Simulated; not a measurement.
# V_Bi (site 1) (0) in a 64-atom cell of SiBi2O5 (Cmc2_1)

Aim: the structure, spin and electronic states of V_Bi (site 1) in SiBi2O5 (Cmc2_1) with charge 0. The model is a cell of 64 host atoms with 1 Bi taken out.

Program: an electronic-structure code. Level of theory: plane-wave PAW DFT, PBEsol; relaxation and single points of a defect supercell. Results are calculated unless marked as measured.

## 1. Set-up

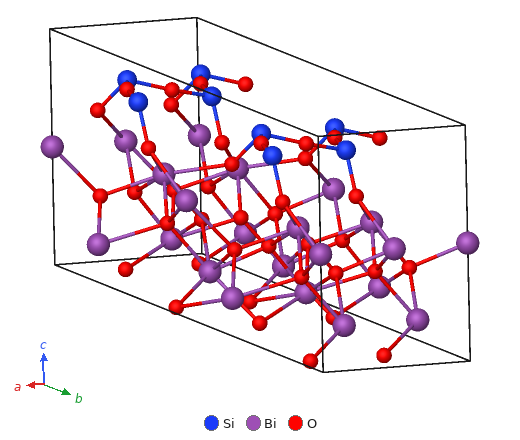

The starting structure, seen slightly off an axis (silicon blue, bismuth purple, oxygen red). Some periodic images of atoms are drawn too.

The cell holds 63 atoms: 8 Si, 15 Bi and 40 O. Cell: a = 10.655 Å, b = 10.961 Å, c = 8.065 Å, α = 109.9°, β = 90.0°, γ = 90.0°. It derives from SiBi2O5 (space group Cmc2_1). Nearest the centre at fractional (0.378, 0.528, 0.669): O10 at 2.18 Å, O8 at 2.26 Å, O22 at 2.31 Å, O16 at 2.47 Å, O24 at 2.49 Å, O58 at 2.51 Å, O29 at 3.23 Å, O28 at 3.24 Å.

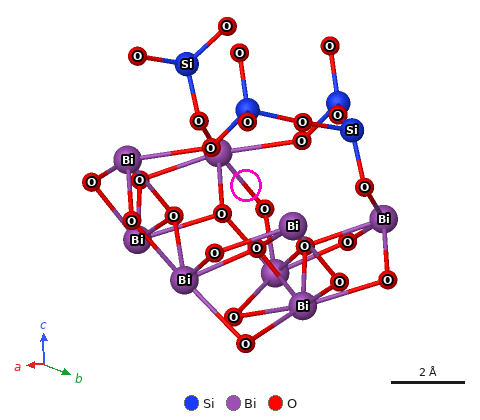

The atoms within 5 Å of the centre. A ring marks the centre wherever it is empty.

Screening for the image-charge correction: ε∞ = (4.57, 5.22, 5.26), ε0 = (17.71, 36.94, 38.67), computed on the host (DFPT, PBEsol).

The cell's shortest repeat is 8.1 Å.

The total moment is held at 3 μB.

## 2. Relaxing the atoms, PBEsol

Each atom starts 0.03 Å or so off its site in a random direction. Forces are taken at one point at (¼, ¼, ¼). The moment is locked at 3 μB to get this spin state; other moments, where tried, are runs of their own.

The input, q0_M3.relax/input.yaml:

```yaml
crystal:
  lattice:
    - [0.0, 0.0, -10.65471661]
    - [0.0, 10.96114709, 0.0]
    - [7.58560187, -2.74028677, 0.0]
  atoms:
    - { symbol: Si, position: [0.09979306, 0.16058631, 0.0] }
    - { symbol: Si, position: [0.34979306, 0.33941369, 0.0] }
    - { symbol: Bi, position: [0.37758924, 0.02779022, 0.66926942] }
    - { symbol: Bi, position: [0.12758924, 0.47220978, 0.33073058] }
    - { symbol: Bi, position: [0.12758924, 0.30684449, 0.66926942] }
    - { symbol: Bi, position: [0.37758924, 0.19315551, 0.33073058] }
    - { symbol: O, position: [0.49242839, 0.1206775, 0.50094877] }
    - { symbol: O, position: [0.24242839, 0.3793225, 0.49905123] }
    - { symbol: O, position: [0.24242839, 0.12979689, 0.50094877] }
    - { symbol: O, position: [0.49242839, 0.37020311, 0.49905123] }
    - { symbol: O, position: [0.08770652, 0.04099567, 0.81619981] }
    - { symbol: O, position: [0.33770652, 0.45900433, 0.18380019] }
    - { symbol: O, position: [0.48575963, 0.26527088, 0.0] }
    - { symbol: O, position: [0.23575963, 0.23472912, 0.0] }
    - { symbol: O, position: [0.08770652, 0.13289577, 0.18380019] }
    - { symbol: O, position: [0.33770652, 0.36710423, 0.81619981] }
    - { symbol: Si, position: [0.09979306, 0.66058631, 0.0] }
    - { symbol: Si, position: [0.34979306, 0.83941369, 0.0] }
    - { symbol: Bi, position: [0.12758924, 0.97220978, 0.33073058] }
    - { symbol: Bi, position: [0.12758924, 0.80684449, 0.66926942] }
    - { symbol: Bi, position: [0.37758924, 0.69315551, 0.33073058] }
    - { symbol: O, position: [0.49242839, 0.6206775, 0.50094877] }
    - { symbol: O, position: [0.24242839, 0.8793225, 0.49905123] }
    - { symbol: O, position: [0.24242839, 0.62979689, 0.50094877] }
    - { symbol: O, position: [0.49242839, 0.87020311, 0.49905123] }
    - { symbol: O, position: [0.08770652, 0.54099567, 0.81619981] }
    - { symbol: O, position: [0.33770652, 0.95900433, 0.18380019] }
    - { symbol: O, position: [0.48575963, 0.76527088, 0.0] }
    - { symbol: O, position: [0.23575963, 0.73472912, 0.0] }
    - { symbol: O, position: [0.08770652, 0.63289577, 0.18380019] }
    - { symbol: O, position: [0.33770652, 0.86710423, 0.81619981] }
    - { symbol: Si, position: [0.59979306, 0.16058631, 0.0] }
    - { symbol: Si, position: [0.84979306, 0.33941369, 0.0] }
    - { symbol: Bi, position: [0.87758924, 0.02779022, 0.66926942] }
    - { symbol: Bi, position: [0.62758924, 0.47220978, 0.33073058] }
    - { symbol: Bi, position: [0.62758924, 0.30684449, 0.66926942] }
    - { symbol: Bi, position: [0.87758924, 0.19315551, 0.33073058] }
    - { symbol: O, position: [0.99242839, 0.1206775, 0.50094877] }
    - { symbol: O, position: [0.74242839, 0.3793225, 0.49905123] }
    - { symbol: O, position: [0.74242839, 0.12979689, 0.50094877] }
    - { symbol: O, position: [0.99242839, 0.37020311, 0.49905123] }
    - { symbol: O, position: [0.58770652, 0.04099567, 0.81619981] }
    - { symbol: O, position: [0.83770652, 0.45900433, 0.18380019] }
    - { symbol: O, position: [0.98575963, 0.26527088, 0.0] }
    - { symbol: O, position: [0.73575963, 0.23472912, 0.0] }
    - { symbol: O, position: [0.58770652, 0.13289577, 0.18380019] }
    - { symbol: O, position: [0.83770652, 0.36710423, 0.81619981] }
    - { symbol: Si, position: [0.59979306, 0.66058631, 0.0] }
    - { symbol: Si, position: [0.84979306, 0.83941369, 0.0] }
    - { symbol: Bi, position: [0.87758924, 0.52779022, 0.66926942] }
    - { symbol: Bi, position: [0.62758924, 0.97220978, 0.33073058] }
    - { symbol: Bi, position: [0.62758924, 0.80684449, 0.66926942] }
    - { symbol: Bi, position: [0.87758924, 0.69315551, 0.33073058] }
    - { symbol: O, position: [0.99242839, 0.6206775, 0.50094877] }
    - { symbol: O, position: [0.74242839, 0.8793225, 0.49905123] }
    - { symbol: O, position: [0.74242839, 0.62979689, 0.50094877] }
    - { symbol: O, position: [0.99242839, 0.87020311, 0.49905123] }
    - { symbol: O, position: [0.58770652, 0.54099567, 0.81619981] }
    - { symbol: O, position: [0.83770652, 0.95900433, 0.18380019] }
    - { symbol: O, position: [0.98575963, 0.76527088, 0.0] }
    - { symbol: O, position: [0.73575963, 0.73472912, 0.0] }
    - { symbol: O, position: [0.58770652, 0.63289577, 0.18380019] }
    - { symbol: O, position: [0.83770652, 0.86710423, 0.81619981] }
  host:
    repeats: [2, 2, 1]
    atoms:
      - { symbol: Si, position: [0.19958613, 0.32117263, 0.0] }
      - { symbol: Si, position: [0.69958613, 0.67882737, 0.0] }
      # ... 14 more atoms of the perfect host
basis:
  ecutwfc: 420
  xc_grid: 2
hamiltonian:
  xc: pbesol
kpoints:
  mp_grid: { grid: [1, 1, 1], shift: [0.25, 0.25, 0.25] }
magnetization:
  spin_polarized: true
  initial_magnetization: 3
  spin_locking: { lock_magnetization: hard }
scf:
  occupations: { method: fixed }
  max_iter: 80
output:
  forces: true
  charged_corrections:
    epsilon: [4.57, 5.22, 5.26]
    static_epsilon: [17.71, 36.94, 38.67]
    defect_position: [0.377758, 0.52739, 0.669469]
relax:
  f_tol: 0.03
  max_steps: 80
  random_displacement: { amplitude: 0.03, seed: 8904 }
checkpoint:
  write: "../q0_M3.relax.run"
  compress: false
  write_wavefunctions: true
  write_every: 100000
```

On the command line:

```
$ dft run input.yaml --threads 4 --pin off --max-ram 6594MiB --backend cpu --events-out ev --progress --plain --runs-dir out
```

Numbers of over 12 decimals in the logs are rounded to 6 here.

Output:

```text
[... repeated set-up lines and file paths are left out, and long positions are rounded to six places ...]
Engine: dft, x86_64-unknown-linux-gnu
Pseudopotentials: kind: paw
Pseudopotential: Si, paw, valence charge 4, recommended cutoff 420 eV (normal), Si.paw
Pseudopotential: Bi, paw, valence charge 15, recommended cutoff 420 eV (normal), Bi.paw
Pseudopotential: O, paw, valence charge 6, recommended cutoff 420 eV (normal), O.paw
Functional definition: PBEsol
  exchange = pbesol_x
  correlation = pbesol_c
Crystal: 63 atoms, lattice volume = 885.907 Å³
Basis set: ecut = 420 eV, 17341 PW (Γ), exchange–correlation on 144×150×108 points (8 copies of the dense FFT grid, shifted against one another)
Bands: 313, of which v1, the nominal top of the filled ones, is band 249 counted from 1 (248 counted from 0)
Symmetry: 1 space group operations
k-points: 1
Non-local potential: Si, projectors of the file, l = 0: 2, l = 1: 2, l = 2: 2
Non-local potential: Bi, projectors of the file, l = 0: 2, l = 1: 2, l = 2: 2, l = 3: 2
Non-local potential: O, projectors of the file, l = 0: 2, l = 1: 2, l = 2: 1
PAW form: soft (Blöchl's): semilocal exchange-correlation on the pseudo side does not see the compensation charge
PAW frozen core: Si, regenerated for the run's functional, and the local potential with it (the file was generated under x = pbe(κ = 0.804, μ = 0.219515), c = pbe(β = 0.066725))
PAW frozen core: Bi, regenerated for the run's functional, and the local potential with it (the file was generated under x = pbe(κ = 0.804, μ = 0.219515), c = pbe(β = 0.066725))
PAW frozen core: O, regenerated for the run's functional, and the local potential with it (the file was generated under x = pbe(κ = 0.804, μ = 0.219515), c = pbe(β = 0.066725))
PAW one-centre angular grid: Si, 110 points (default); XC on 64 Gauss nodes
PAW one-centre angular grid: Bi, 590 points (default); XC on 64 Gauss nodes
PAW one-centre angular grid: O, 110 points (default); XC on 64 Gauss nodes
Initial density: superposition of atomic densities (chi_scale 0.1, normalization cell, long waves kept (reshape's long-wave potential 0.57 eV rms))
Starting moments: Σ|m| = 3 μB on 63 of 63 sites
Initial wavefunctions: pseudopotential atomic-orbital guess
Functional: x = pbesol(κ = 0.804, μ = 0.123457), c = pbesol(β = 0.046)
SCF iter   1: F=—  HF=-211056.694717 eV  |F-HF|=—  |Δ(HF+E_count)|=         —  Δρ=4.23e-2 (↑3.30e-2 ↓4.23e-2)  dr2=4.91e1  dr2_m=1.46e0  M=3.000 μB ∫|m|=3.124 μB  β_m=0.30  ethr=3.10e-3  ⟨swp⟩=5.0  Hψ=1908  notcnv=0  defer=114
preconditioner: auto → Resta (q_TF=auto, 2.478 Å⁻¹)  ε∞=3.4  [insulator: Δε(μ)=0.213 eV  Ē_g=18.032 eV  n_scr=230 (ndim 8)  ℏωp=27.8 eV  f_vac=0.019  ε∞_Penn≈3.4]
spin=Collinear: Resta preconditioning applied to the charge; magnetization (m = ρ↑ − ρ↓) channel mixes plain (no charge-response kernel on spin).
SCF iter   2: F=—  HF=-211049.833794 eV  |F-HF|=—  |Δ(HF+E_count)|=    6.86e0  Δρ=3.45e-2 (↑2.22e-2 ↓3.45e-2)  dr2=2.81e1  dr2_m=1.30e0  M=3.000 μB ∫|m|=3.129 μB  β_m=0.36  ethr=3.10e-3  ⟨swp⟩=2.0  Hψ=917  notcnv=0  defer=119
SCF iter   3: F=—  HF=-211048.506758 eV  |F-HF|=—  |Δ(HF+E_count)|=    1.33e0  Δρ=2.94e-2 (↑1.60e-2 ↓2.94e-2)  dr2=1.65e1  dr2_m=9.64e-1  M=3.000 μB ∫|m|=3.169 μB  β_m=0.34  ethr=3.10e-3  ⟨swp⟩=2.5  Hψ=930  notcnv=0  defer=118
SCF iter   4: F=—  HF=-211046.597127 eV  |F-HF|=—  |Δ(HF+E_count)|=    1.91e0  Δρ=1.48e-2 (↑8.24e-3 ↓1.48e-2)  dr2=4.14e0  dr2_m=2.84e-1  M=3.000 μB ∫|m|=3.193 μB  β_m=0.50  ethr=3.10e-3  ⟨swp⟩=2.0  Hψ=618  notcnv=0  defer=120
SCF iter   5: F=—  HF=-211046.788025 eV  |F-HF|=—  |Δ(HF+E_count)|=   1.91e-1  Δρ=2.10e-2 (↑6.49e-3 ↓2.10e-2)  dr2=9.00e0  dr2_m=5.75e-1  M=3.000 μB ∫|m|=3.275 μB  β_m=0.38  ethr=8.33e-4  ⟨swp⟩=2.5  Hψ=873  notcnv=0  defer=121
SCF iter   6: F=—  HF=-211046.181461 eV  |F-HF|=—  |Δ(HF+E_count)|=   6.07e-1  Δρ=9.16e-3 (↑3.03e-3 ↓9.16e-3)  dr2=1.36e0  dr2_m=1.67e-1  M=3.000 μB ∫|m|=3.232 μB  β_m=0.39  ethr=8.33e-4  ⟨swp⟩=2.5  Hψ=748  notcnv=0  defer=124
SCF iter   7: F=—  HF=-211046.160500 eV  |F-HF|=—  |Δ(HF+E_count)|=   2.10e-2  Δρ=7.89e-3 (↑1.99e-3 ↓7.89e-3)  dr2=9.82e-1  dr2_m=1.30e-1  M=3.000 μB ∫|m|=3.239 μB  β_m=0.36  ethr=2.75e-4  ⟨swp⟩=2.0  Hψ=622  notcnv=0  defer=124
SCF iter   8: F=—  HF=-211046.133336 eV  |F-HF|=—  |Δ(HF+E_count)|=   2.72e-2  Δρ=3.95e-3 (↑1.55e-3 ↓3.95e-3)  dr2=2.41e-1  dr2_m=2.53e-2  M=3.000 μB ∫|m|=3.242 μB  β_m=0.37  ethr=1.98e-4  ⟨swp⟩=2.0  Hψ=547  notcnv=0  defer=125
SCF iter   9: F=—  HF=-211046.138570 eV  |F-HF|=—  |Δ(HF+E_count)|=   5.23e-3  Δρ=4.10e-3 (↑8.42e-4 ↓4.10e-3)  dr2=3.32e-1  dr2_m=3.17e-2  M=3.000 μB ∫|m|=3.248 μB  β_m=0.31  ethr=4.84e-5  ⟨swp⟩=2.5  Hψ=591  notcnv=0  defer=125
SCF iter  10: F=—  HF=-211046.134549 eV  |F-HF|=—  |Δ(HF+E_count)|=   4.02e-3  Δρ=2.01e-3 (↑4.99e-4 ↓2.01e-3)  dr2=4.24e-2  dr2_m=8.01e-3  M=3.000 μB ∫|m|=3.252 μB  β_m=0.32  ethr=4.84e-5  ⟨swp⟩=1.5  Hψ=509  notcnv=0  defer=125
SCF iter  11: F=—  HF=-211046.138083 eV  |F-HF|=—  |Δ(HF+E_count)|=   3.53e-3  Δρ=2.37e-3 (↑3.63e-4 ↓2.37e-3)  dr2=9.06e-2  dr2_m=1.08e-2  M=3.000 μB ∫|m|=3.250 μB  β_m=0.24  ethr=8.54e-6  ⟨swp⟩=2.5  Hψ=576  notcnv=0  defer=125
[...]
relax step   8: F+E_penalty+E_count = -211047.52676673 eV  Δ(F+E_penalty+E_count) = +4.525e-2 eV  max|allowed force component| = 1.826e-1 eV/Å  Δτ_max = 0.1500 Å  (11 SCF iters, dr2 threshold 5.22e-6 eV, rejected (line search))
relax step   9: F+E_penalty+E_count = -211047.58794742 eV  Δ(F+E_penalty+E_count) = -1.593e-2 eV  max|allowed force component| = 6.475e-2 eV/Å  Δτ_max = 0.0405 Å  (13 SCF iters, accepted)
relax step  10: F+E_penalty+E_count = -211047.59061410 eV  Δ(F+E_penalty+E_count) = -2.667e-3 eV  max|allowed force component| = 3.411e-2 eV/Å  Δτ_max = 0.0091 Å  (10 SCF iters, accepted)
relax step  11: F+E_penalty+E_count = -211047.58058190 eV  Δ(F+E_penalty+E_count) = +1.003e-2 eV  max|allowed force component| = 1.482e-1 eV/Å  Δτ_max = 0.1125 Å  (14 SCF iters, rejected (line search))
relax step  12: F+E_penalty+E_count = -211047.59563910 eV  Δ(F+E_penalty+E_count) = -5.025e-3 eV  max|allowed force component| = 3.611e-2 eV/Å  Δτ_max = 0.0429 Å  (11 SCF iters, accepted)
relax step  13: F+E_penalty+E_count = -211047.59488631 eV  Δ(F+E_penalty+E_count) = +7.528e-4 eV  max|allowed force component| = 9.533e-2 eV/Å  Δτ_max = 0.0563 Å  (12 SCF iters, rejected (line search))
relax step  14: F+E_penalty+E_count = -211047.59867746 eV  Δ(F+E_penalty+E_count) = -3.038e-3 eV  max|allowed force component| = 1.900e-2 eV/Å  Δτ_max = 0.0275 Å  (11 SCF iters, accepted)
relax step  15: F+E_penalty+E_count = -211047.59967315 eV  Δ(F+E_penalty+E_count) = -9.957e-4 eV  max|allowed force component| = 3.815e-2 eV/Å  Δτ_max = 0.0274 Å  (10 SCF iters, accepted)
[...]
relax step  16: F+E_penalty+E_count = -211047.59989465 eV  Δ(F+E_penalty+E_count) = -2.215e-4 eV  max|allowed force component| = 2.950e-2 eV/Å  Δτ_max = 0.0170 Å  (10 SCF iters, accepted)
NSCF: frozen V_eff on 1 k-points
the band table was solved once a step of the walk had ended and its energy, with any forces and stress, was formed, with the checks that follow a solve (2676 applications of the Hamiltonian). They found nothing against the state; [...]
SCF converged after 10 iterations
Stability checked in part: among states of this total moment the steps that led to this state did not find it unstable. No probe was made; neither looks for a lower state of another moment (fixed_total_moment; see scf.lower_state_search)
Magnetization: 3.0000 μB (250.0000 up, 247.0000 down)
Absolute magnetization: 3.2105 μB (∫|ρ↑−ρ↓|, with the PAW one-centre terms)
Spin contamination: 0.0055 ħ² per cell (⟨S²⟩ above its minimum at these occupations)
Per-site moments (μB) at R_I (Å): [(-6.371483600199602e-5, 0.664972), (-0.000324233, 0.664812), (0.00848639, 0.898751), [... 60 left out ...]
Free energy (F): -211047.599895 eV
Harris-Foulkes:  -211047.599895 eV  (|F-HF|=6.81e-9)
Internal energy: -211047.599895 eV  (E = F + TS)
E sigma→0 (E₀):  -211047.599895 eV
Fermi energy:    7.771874 (↑ 7.771874, ↓ 7.686155) eV
--- Per-component energies (eV) ---
  E_band       = -1688.225761
  E_kinetic    = 11908.065750
  E_local      = -39862.125798  (includes V_loc(G=0)·N_el)
  E_nonlocal   = 10633.748324
  E_hartree    = 13860.941319
  E_xc         = -5623.898216
  E_vxc        = -6298.424755  (∫ρ·V_xc dr)
  E_paw        = -167748.819571  (= ΣΔE_a)
  E_vpaw       = -5791.462287  (= ΣTr[D̂ρ^β])
  E_aug_tail   = 0.091246  (compensation charges beyond the density's cutoff)
  E_ewald      = -34218.613233
  E_core_change = 3.010285  (= ΣΔE_core)
  E_smearing   = -0.000000  (= −TS)
  E_closure    = 0.000000  (closes the sum)
  Σ components = -211047.599895   (vs F -211047.599895, Δ=0.00e0)
--- Forces (eV/Å), atoms counted from 1 ---
  atom   1  Si    -0.00286664    -0.01259823    -0.00990196
  atom   2  Si    -0.00897230    -0.02909903    -0.00504403
  [... 5 atoms left out ...]
  atom   8  O     -0.00008767     0.01063747     0.00537898
  [... 1 atom left out ...]
  atom  10  O      0.01107751     0.01230879    -0.01506247
  [... 5 atoms left out ...]
  atom  16  O      0.00747333     0.00246344    -0.00937224
  [... 5 atoms left out ...]
  atom  22  O      0.00571839     0.00089695    -0.00023020
  [... 1 atom left out ...]
  atom  24  O     -0.00342791    -0.00115751    -0.00595247
  [... 1 atom left out ...]
  atom  26  O      0.00310383     0.00471684    -0.00052016
  [... 1 atom left out ...]
  atom  28  O      0.00674455    -0.01065483     0.00345339
  atom  29  O      0.00176434    -0.00156453     0.00688479
  [... 18 atoms left out ...]
  atom  48  Si    -0.00485677     0.01103064    -0.01414324
  [... 9 atoms left out ...]
  atom  58  O      0.00957159    -0.00639318     0.01009819
  [... 5 atoms left out ...]
  max |Σ_I F_I| component: 2.53e-5 eV/Å
--- Band table (eV) ---
  k-point 0 ↑: bands = ["-14.2159", "-14.1849", "-14.1549", "-14.1386", [... 305 left out ...] "17.1632", "17.2226", "17.2795", "17.4125"]
  k-point 0 ↓: bands = ["-14.1569", "-14.1376", "-14.1037", "-14.0917", [... 305 left out ...] "17.1883", "17.2505", "17.3104", "17.4409"]
--- Relaxed structure (16 steps of the walk, 12 accepted, 0 SCFs on fresh bases) ---
  F+E_penalty+E_count = -211047.59989465 eV   max|allowed force component| = 2.950e-2 eV/Å
  atoms:
    - { symbol: Si, position: [0.095362, 0.162233, 0.007856] }
    - { symbol: Si, position: [0.344886, 0.334395, 0.001673] }
    [... 5 atoms left out ...]
    - { symbol: O, position: [0.246998, 0.361212, 0.463198] }
    [... 1 atom left out ...]
    - { symbol: O, position: [0.509832, 0.351423, 0.445776] }
    [... 5 atoms left out ...]
    - { symbol: O, position: [0.332811, 0.335714, 0.802280] }
    [... 5 atoms left out ...]
    - { symbol: O, position: [0.500424, 0.631421, 0.491838] }
    [... 1 atom left out ...]
    - { symbol: O, position: [0.241262, 0.635893, 0.493387] }
    [... 1 atom left out ...]
    - { symbol: O, position: [0.083713, 0.531849, 0.827193] }
    [... 1 atom left out ...]
    - { symbol: O, position: [0.487277, 0.758547, -0.005570] }
    - { symbol: O, position: [0.233893, 0.733373, -0.011958] }
    [... 18 atoms left out ...]
    - { symbol: Si, position: [0.604822, 0.656717, -0.008941] }
    [... 9 atoms left out ...]
    - { symbol: O, position: [0.621868, 0.545150, 0.802806] }
    [... 5 atoms left out ...]
```

Run time: 2.9 min. Hardware: 4 threads of AMD EPYC 9R45, shared host; peak memory 3.1 GiB.

Step by step:

| step | energy less that of the first step (eV) | largest force component (eV/Å) |
| --- | --- | --- |
| 1 | 0.0000 | 2.0900 |
| 2 | -1.0072 | 1.2242 |
| 3 | -1.3155 | 0.3499 |
| 4 | -1.3305 | 0.3941 |
| 5 | -1.1960 | 0.8218 |
| 6 | -1.3957 | 0.2915 |
| 7 | -1.4329 | 0.1451 |
| 8 | -1.3876 | 0.1826 |
| 9 | -1.4488 | 0.0648 |
| 10 | -1.4515 | 0.0341 |
| 11 | -1.4414 | 0.1482 |
| 12 | -1.4565 | 0.0361 |
| 13 | -1.4558 | 0.0953 |
| 14 | -1.4595 | 0.0190 |
| 15 | -1.4605 | 0.0382 |
| 16 | -1.4608 | 0.0295 |

Relaxation steps 5, 8, 11, 13 were tried and not accepted.

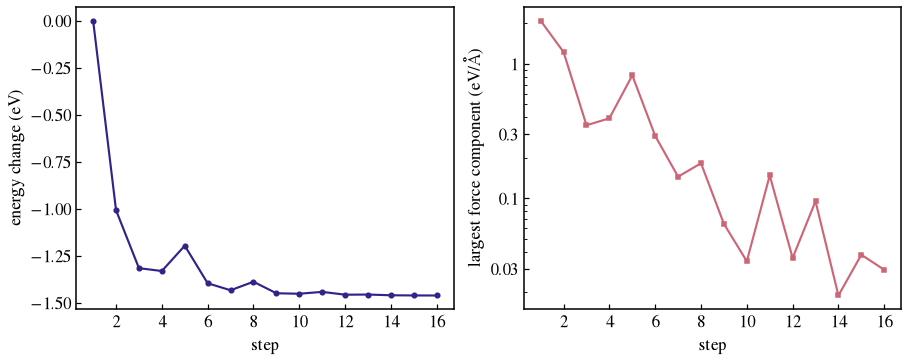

Energy and largest force along the relaxation.

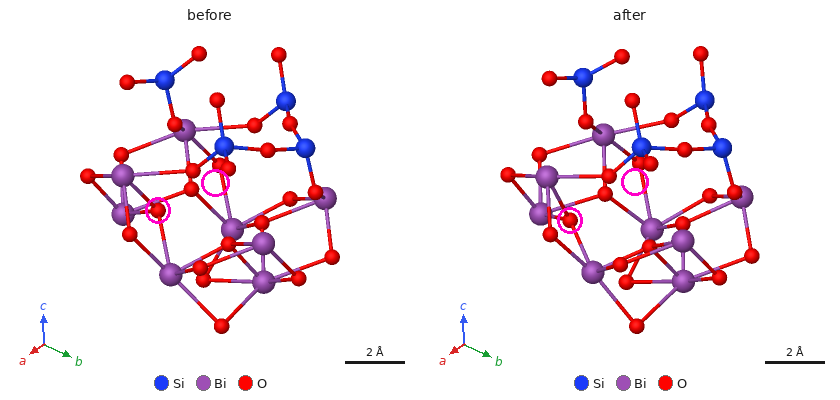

Before and after: the atoms that start within 5 Å of the centre. O10, which moves most, is ringed if it is among them. A ring with no atom in it marks the empty centre.

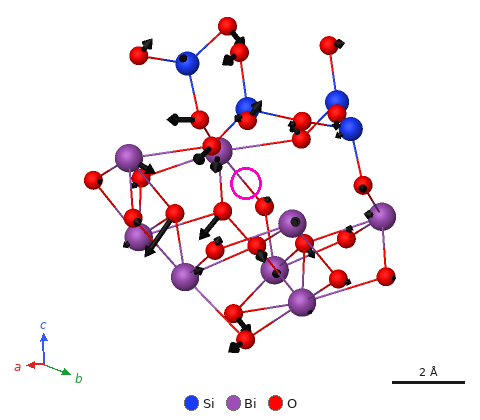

Displacements in the relaxation from the typed sites near the centre, exaggerated, the mean shift taken out; the longest in the cell stands for 0.45 Å. A ring marks the centre wherever it is empty.

The atoms that moved most (Å, from the sites as typed, ahead of the random displacement, the mean shift of all atoms taken out):

| atom | dx | dy | dz | length |
| --- | --- | --- | --- | --- |
| O10 | -0.408 | -0.063 | -0.187 | 0.453 |
| O58 | -0.105 | 0.079 | -0.366 | 0.389 |
| O16 | -0.109 | -0.309 | 0.051 | 0.332 |
| O8 | -0.276 | -0.103 | -0.050 | 0.299 |
| O46 | -0.145 | -0.165 | 0.158 | 0.271 |
| Bi5 | -0.109 | 0.114 | -0.185 | 0.243 |
| O12 | -0.137 | 0.126 | 0.143 | 0.234 |
| O14 | 0.183 | -0.122 | -0.019 | 0.221 |

The largest force component ends at 0.0295 eV/Å, within the tolerance of 0.03 eV/Å. The energy fell by 1.46 eV, counted from the randomly displaced start.

The atoms nearest to the centre after the run:

| atom | distance (Å) |
| --- | --- |
| O8 | 2.443 |
| O22 | 2.481 |
| O10 | 2.570 |
| O24 | 2.582 |
| O16 | 2.710 |
| O58 | 2.798 |
| O29 | 3.177 |
| O28 | 3.183 |

(Part 1 of 2 ends here.)

[Logs are printed without paths, hosts, clocks, repeated set-up lines and the standing remarks that a program may print on its own settings, such as how far it seeks lower states.]

[Hosts, paths, dates, database ids (printed as entryN), source tags and the programs' standing remarks are cut or masked in the printed files.]

[A defect's name tells the site on which it was built; relaxed atoms can leave that site.]

[For some hosts the program warned that the k-mesh of the response run may be too coarse for force constants and the static dielectric constant; such warnings are not shown here.]
